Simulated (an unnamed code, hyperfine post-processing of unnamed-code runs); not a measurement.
# Hyperfine shifts in LiFePO4 from spin-polarised DFT, part 2 of 2

Wanted: contact shifts and dipolar anisotropies of 7Li, 31P and 17O in paramagnetic LiFePO4 at 330 K.

DFT, PBEsol+U, plane-wave PAW, default files, collinear spin, scalar-relativistic.

So far: Set-up; Saturated spin state.

## (3) Reversing single moments

Above the ordering point the moments are not free: their couplings set the Weiss constant, which scales every shift. Reversing one ion measures these couplings, and shows at once how much of each shift that ion sends.

Input file input.yaml:

```yaml
crystal:
  lattice:
    - [4.8011364347, -2.4796795018, 0.0]
    - [4.8011364347, 2.4796795018, 0.0]
    - [-0.7720243182, 0.0, 12.7152885031]
  atoms:
    - { symbol: Fe, position: [0.0725396499, 0.9274603501, 0.5], spin: -3.4 }
    - { symbol: Fe, position: [0.044179786, 0.955820214, 0.0], spin: 3.4 }
    - { symbol: Fe, position: [0.0004216461, 0.9846364077, 0.7512137902], spin: 3.4 }
    - { symbol: Fe, position: [0.0153635923, 0.9995783539, 0.2487862098], spin: 3.4 }
    - { symbol: P, position: [0.3001831831, 0.3299618151, 0.1251507579] }
    - { symbol: P, position: [0.3099455851, 0.3061383754, 0.6271083691] }
    - { symbol: P, position: [0.6700381849, 0.6998168169, 0.8748492421] }
    - { symbol: P, position: [0.6938616246, 0.6900544149, 0.3728916309] }
    - { symbol: O, position: [0.6475873465, 0.0797203814, 0.1323815494] }
    - { symbol: O, position: [0.6575678325, 0.0543913897, 0.6391972236] }
    - { symbol: O, position: [0.9202796186, 0.3524126535, 0.8676184506] }
    - { symbol: O, position: [0.9456086103, 0.3424321675, 0.3608027764] }
    - { symbol: O, position: [0.1983270615, 0.5399853448, 0.2237359661] }
    - { symbol: O, position: [0.1975382424, 0.5138977777, 0.7258305698] }
    - { symbol: O, position: [0.4600146552, 0.8016729385, 0.7762640339] }
    - { symbol: O, position: [0.4861022223, 0.8024617576, 0.2741694302] }
    - { symbol: O, position: [0.2217196498, 0.5084133123, 0.0240609866] }
    - { symbol: O, position: [0.249362041, 0.4801763415, 0.5264244728] }
    - { symbol: O, position: [0.4915866877, 0.7782803502, 0.9759390134] }
    - { symbol: O, position: [0.5198236585, 0.750637959, 0.4735755272] }
    - { symbol: O, position: [0.799838036, 0.9005705711, 0.8793354743] }
    - { symbol: O, position: [0.8243661519, 0.8894255277, 0.3828677396] }
    - { symbol: O, position: [0.0994294289, 0.200161964, 0.1206645257] }
    - { symbol: O, position: [0.1105744723, 0.1756338481, 0.6171322604] }
    - { symbol: Li, position: [0.2960397189, 0.333827137, 0.8707260269] }
    - { symbol: Li, position: [0.32138604, 0.3244805894, 0.370711916] }
    - { symbol: Li, position: [0.666172863, 0.7039602811, 0.1292739731] }
    - { symbol: Li, position: [0.6755194106, 0.67861396, 0.629288084] }
magnetization:
  spin_polarized: true
kpoints:
  mp_grid: { grid: [5, 5, 2] }
scf:
  lower_state_search: "off"
  occupations: { method: fermi_dirac, width: 0.02 }
hamiltonian:
  xc: pbesol
  hubbard: [{ species: Fe, l: d, u_eff: 4 }]
output:
  efg:
    contact_densities: true
    quadrupole_moments_barn: { O: -0.02558, Li: -0.0401 }
  forces: false
```

Started as:

```sh
> dft run input.yaml --threads 8 --pin off --max-ram 16384MiB --backend cpu --events-out ev --progress --plain --runs-dir out
```

What it wrote:

```text
[a pick of lines, long numbers rounded; other set-up, energy and force rows are left out]
[...]
atom   1  Fe V_zz =   +12.614441   η = 0.8718   by run symmetry: allowed
[...]
atom   2  Fe V_zz =   -15.795101   η = 0.2525   by run symmetry: allowed
[...]
atom   3  Fe V_zz =   +17.866977   η = 0.2557   by run symmetry: allowed
[...]
atom   4  Fe V_zz =   +17.866977   η = 0.2557   by run symmetry: allowed
[...]
atom   5  P  V_zz =    +1.666639   η = 0.0098   by run symmetry: allowed
[...]
atom   6  P  V_zz =    +1.687370   η = 0.6286   by run symmetry: allowed
[...]
atom   7  P  V_zz =    +1.666639   η = 0.0098   by run symmetry: allowed
[...]
atom   8  P  V_zz =    +1.687370   η = 0.6286   by run symmetry: allowed
[...]
atom   9  O  V_zz =    +9.325396   η = 0.1169   by run symmetry: allowed   C_q = -5.7680 MHz
[...]
atom  15  O  V_zz =    +8.570747   η = 0.4966   by run symmetry: allowed   C_q = -5.3012 MHz
[...]
atom  16  O  V_zz =    +8.378538   η = 0.4382   by run symmetry: allowed   C_q = -5.1823 MHz
[...]
atom  21  O  V_zz =    +9.477839   η = 0.1336   by run symmetry: allowed   C_q = -5.8622 MHz
[...]
atom  22  O  V_zz =    +9.528022   η = 0.1428   by run symmetry: allowed   C_q = -5.8933 MHz
[...]
atom  23  O  V_zz =    +9.477839   η = 0.1336   by run symmetry: allowed   C_q = -5.8622 MHz
[...]
atom  24  O  V_zz =    +9.528022   η = 0.1428   by run symmetry: allowed   C_q = -5.8933 MHz
[...]
atom  25  Li V_zz =    +0.215242   η = 0.6461   by run symmetry: allowed   C_q = -0.2087 MHz
[...]
atom  26  Li V_zz =    +0.200040   η = 0.5104   by run symmetry: allowed   C_q = -0.1940 MHz
[...]
atom  27  Li V_zz =    +0.215242   η = 0.6461   by run symmetry: allowed   C_q = -0.2087 MHz
[...]
atom  28  Li V_zz =    +0.200040   η = 0.5104   by run symmetry: allowed   C_q = -0.1940 MHz
[...]
--- Band table (eV; the first three rows and the last of 36) ---
[...]
Occupation matrices written to <dir>
```

Wall time 5.5 min (8 threads of Arm Neoverse V1, shared host); peak memory 4.6 GiB; 43 min of CPU time.

The parallel state has -30549.8454 eV at zero smearing. Each flip reverses one ion with all its periodic images. It gives an energy and, by half the change of the contact field, the share of that set of ions in each shift at 330 K (ppm; atoms of one site can get unlike shares):

```csv
atom reversed,energy (eV),change (meV),Li(1),Li(2),P(1),P(2),O(1),O(2),O(3)
Fe1,-30549.8471,-1.7,0.2,-6.0,10,4940,64,4040,74
Fe2,-30549.8523,-6.9,-4.1,-1.9,4000,31,5010,50,601
Fe3,-30549.8496,-4.2,-1.7 / 13,-1.2 / 57,11 / 5090,5.8 / 4300,-8.0 / 8530,16 / 11200,6.0 / 13300
```

In mean-field theory Θ = ΔE (S + 1) / (6 S k_B), as a plain mean over the flips, not weighted by how often each ion occurs: Θ = -12 K. Couplings between an ion and its own images are missing, but in this cell they lie beyond the nearest magnetic neighbours. Θ = 0 is used for the shifts.

## (4) The ladder of functionals

Spin transfer to the ligands hangs on how far the functional delocalises the open shell, so other levels show how much the fields depend on it.

Contact fields (T) with all moments parallel; times on 8 threads of Arm Neoverse V1, shared host.

```csv
level,moment (μB),time,Li(1),Li(2),P(1),P(2),O(1),O(2)
PBEsol +U Fe 4 eV,16.00,4.9 min,0.00185,0.0118,2.23,2.28,3.34,3.76
PBEsol (gap closed),16.00,83 s,-0.00282,0.00915,1.46,2.02,4.30,4.56
PBEsol +U Fe 3 eV,16.00,4.6 min,0.00150,0.0120,2.27,2.36,3.55,4.01
```

## (5) From fields to shifts

The shift is δ = B · g μB (S + 1) / (3 k_B (T − Θ)) with g = 2; at 330 K and Θ = 0 K one tesla gives 4071 ppm. The anisotropy is a sum over point dipoles on the Fe ions, scaled alike; on atoms bound to Fe, spin in their own p shell adds an anisotropy that this leaves out.

```csv
site,nucleus,δ_iso (ppm),with the calculated Θ,reduced anisotropy (ppm),asymmetry
Li(1),7Li,7.5,7.3,704,0.66
Li(2),7Li,48,46,685,0.69
P(1),31P,9100,8770,735,0.58
P(2),31P,9290,8950,681,0.67
O(1),17O,13600,13100,-2050,0.87
O(2),17O,15300,14800,2460,0.77
O(3),17O,14000,13500,3230,0.07
O(4),17O,12900,12400,3050,0.03
O(5),17O,15800,15200,3400,0.02
O(6),17O,16100,15600,3300,0.02
O(7),17O,20900,20100,-2960,0.30
O(8),17O,19600,18900,-2910,0.63
```

The reduced anisotropy is δ_zz − δ_iso, with zz the principal value farthest from δ_iso. The Weiss constant adds its own doubt: exchange couplings from semilocal functionals with a U can miss even their sign, and a Θ lower by 100 K would lower every shift by 23 %.

7Li MAS at 4.7 T (77.8 MHz), 30 kHz, 330 K; contact and dipolar shift alone, no orbital or quadrupolar part; lines under 1.5 % of the strongest are left out. NMR lines, with heights relative to the strongest:

```csv
position (ppm),label,intensity
-763.9,Li(1) -2,4.9
-723.5,Li(2) -2,4.7
-378.2,Li(1) -1,34
-337.8,Li(2) -1,32
7.5,Li(1) centre,98
47.9,Li(2) centre,100
393.2,Li(1) +1,26
433.6,Li(2) +1,25
779.0,Li(1) +2,8.2
819.3,Li(2) +2,7.7
```

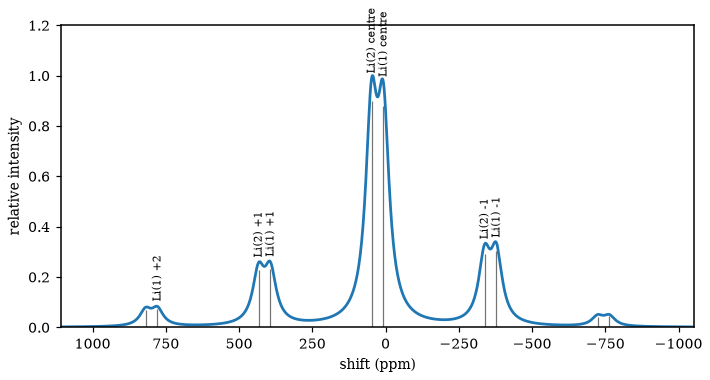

The NMR spectrum, broadened with Lorentzians of width 48 ppm; bars mark the lines.

31P MAS at 4.7 T (81.1 MHz), 30 kHz, 330 K; contact and dipolar shift alone, no orbital or quadrupolar part; lines under 1.5 % of the strongest are left out. Lines of the NMR spectrum (strongest = 100):

```csv
position (ppm),label,intensity
8355.4,P(1) -2,5.5
8549.2,P(2) -2,5.2
8725.4,P(1) -1,39
8919.2,P(2) -1,35
9095.4,P(1) centre,93
9289.2,P(2) centre,100
9465.4,P(1) +1,27
9659.2,P(2) +1,27
9835.4,P(1) +2,10
10029.2,P(2) +2,8.6
```

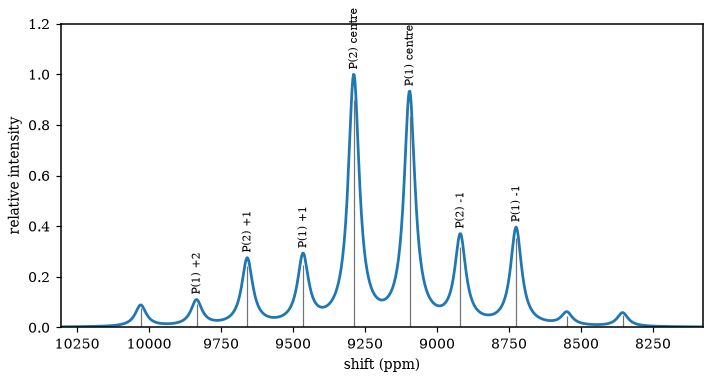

The NMR spectrum, broadened with Lorentzians of width 46 ppm; bars mark the lines.

## (6) What came out

```json
{
 "spin of Fe": "2.00",
 "Weiss constant, mean field (rough, not used)": "-12 K",
 "7Li contact shift at 330 K, Θ = 0 K": "7.5, 48 ppm",
 "31P contact shift at 330 K, Θ = 0 K": "9100, 9290 ppm",
 "17O contact shift at 330 K, Θ = 0 K": "13600, 15300, 14000, 12900, 15800, 16100, 20900, 19600 ppm"
}
```

**Reading.** At 330 K the Fe moments shift 7Li on Li(1) by 7.5 ppm, 7Li on Li(2) by 48 ppm, 31P on P(1) by 9100 ppm, 31P on P(2) by 9290 ppm, 17O on O(1) by 13600 ppm and 17O on O(2) by 15300 ppm, scaled with a pure Curie law. No measured Weiss constant is at hand, and the one from single flips is too rough to scale with, so the shifts are given for a pure Curie law; each 30 K of Θ would move them by about 9 %. The calculated Θ of -12 K would multiply them by 0.96. Over the levels shown that keep the moment and carry no mark, the field at Li(1) runs from 0.00150 T (PBEsol +U Fe 3 eV) to 0.00185 T (PBEsol +U Fe 4 eV). 1 further run of this session (trial settings, or flips that did not finish) is not shown. All this holds only well above the ordering temperature and the strongest exchange, neither of which is computed. The orbital (chemical) shift and the pseudocontact shift from g anisotropy are not included. The moment is taken as spin only; Fe in this state can carry an orbital part, which raises the real effective moment. For anions bound to the magnetic ion the point-dipole anisotropy lacks the spin in their own p orbitals, and their lines are broad and relax fast. The dipole sum is for a spherical crystallite; bulk susceptibility, which broadens real lines, and quadrupolar couplings are left out.

[Logs are printed without paths, hosts, clocks, repeated set-up lines and the standing remarks that a program may print on its own settings, such as how far it seeks lower states.]

[Hosts, paths, dates, database ids (printed as entryN), source tags and the programs' standing remarks are cut or masked in the printed files.]
